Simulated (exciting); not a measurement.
# The Cd L₃ absorption edge of CsCdF₃: the core exciton

CsCdF₃ in the cubic space group Pm3̄m; a = 4.487 Å. The absorbing Cd atom has six F at 2.24 Å as nearest neighbours. The all-electron program exciting solved the Bethe–Salpeter equation for the Cd L₃ edge on LDA bands, with 44 empty bands on 3 × 3 × 3 k-points and a Lorentzian half width of 1.25 eV. One curve leaves out the interaction between the excited electron and the core hole.

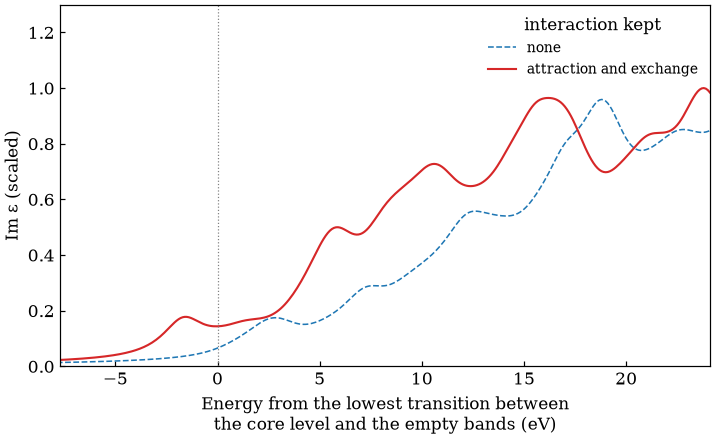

In the range drawn the curve without any interaction is highest at 18.8 eV, the one with the full interaction at the end of the range. Of the absorption drawn, the part below 3 eV rises from 5 to 7 %. The small maximum at −1.6 eV lies under the onset: there the electron is bound to the core hole. On 27 k-points such energies aren't converged. Fine structure above the first lines is partly a ripple of the mesh. The cell comes from a calculation, not from diffraction.

Wall times in the study that this comes from, which may hold more runs than are used here (exciting, LDA, LAPW, CsCdF3, 5 atoms, k-mesh 3×3×3), on shared hosts:

| run | empty bands | hardware | runs | wall time |
| --- | --- | --- | --- | --- |
| SCF | – | 4 MPI ranks of Intel Xeon at 2.70GHz | 2 | 45 to 46 s each |
| core-level BSE | 44 | 4 MPI ranks of Intel Xeon at 2.70GHz | 1 | 20 min |
| independent-particle core spectrum, from stored matrix elements | 44 | 4 threads of Intel Xeon at 2.70GHz | 1 | 3 s |

Each time is that of one step. Some steps read the files of earlier runs, which need not all be listed here.
